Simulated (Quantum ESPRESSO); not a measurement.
# Neighbours in SrCo₂As₂, shell by shell

SrCo₂As₂, tetragonal, space group I4/mmm (No. 139); a = 3.938 Å and c = 11.376 Å. This is the relaxed structure, by PBE with D3(BJ) dispersion in Quantum ESPRESSO.

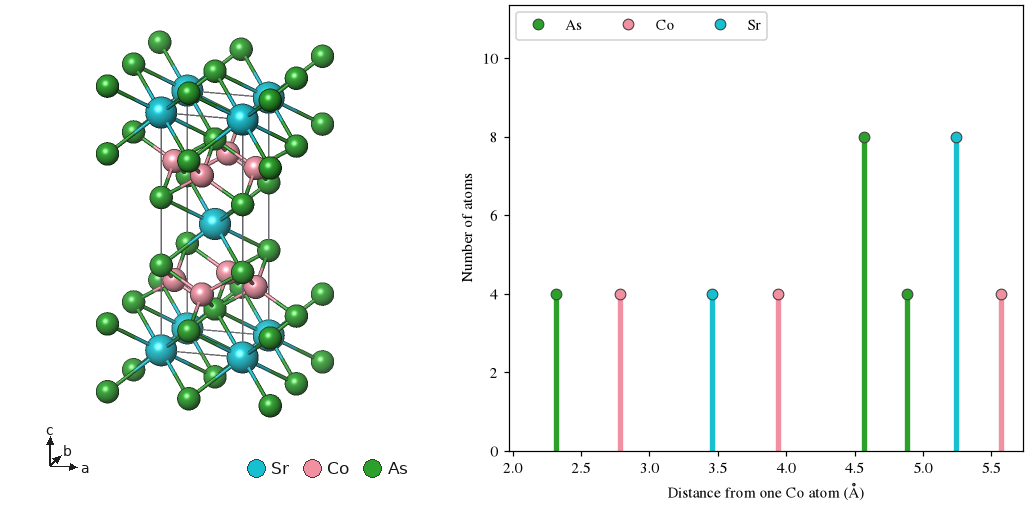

Counting outward from one Co, the atoms come in shells: 4 As at 2.32 Å, 4 Co at 2.78 Å, 4 Sr at 3.46 Å and 4 Co at 3.94 Å. A pair distribution function has its peaks at these distances, each broadened by the atoms' motion. The nearest other Co atoms lie 2.78 Å away, 1.20 times as far as the first shell.

| distance (Å) | element | atoms |
| --- | --- | --- |
| 2.318 | As | 4 |
| 2.784 | Co | 4 |
| 3.459 | Sr | 4 |
| 3.938 | Co | 4 |
| 4.569 | As | 8 |
| 4.880 | As | 4 |
| 5.241 | Sr | 8 |
| 5.569 | Co | 4 |

The run (Quantum ESPRESSO's pw.x, cell relaxation, PBE+D3(BJ), spin-polarised, SrCo2As2, 5 atoms, k-mesh 8×8×8, cutoff 612.3 eV) took 12 min on 8 MPI ranks of Arm Neoverse V2, shared host.

[This study's Quantum ESPRESSO runs used version 7.5.]
